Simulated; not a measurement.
# Atoms in Si

Si (space group Fd3̄m, No. 227), with a = 5.470 Å. Cell and atoms were relaxed with PBE.

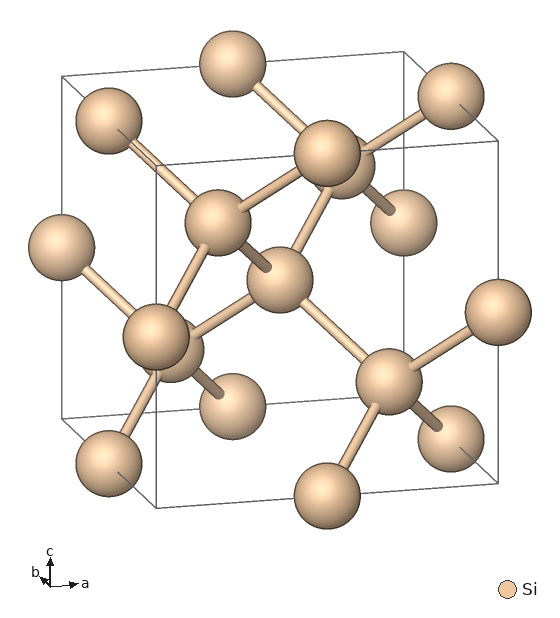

Thin lines mark the conventional cell.

Around each Si lie four Si, at the corners of a regular tetrahedron, 2.37 Å away. The bonds link all atoms into one three-dimensional net.

With 8 formula units in a cell of 163.6 Å³ the density is 2.28 g/cm³.

The cell of this ordinary form of Si was measured under non-ambient conditions, so its lattice constants may differ a little from the usual ones.

Cost of the run (cell relaxation, PBE, Si, 2 atoms, k-mesh 9×9×9, cutoff 420 eV): 1.2 s of wall time on 2 threads of Arm Neoverse V2, shared host.
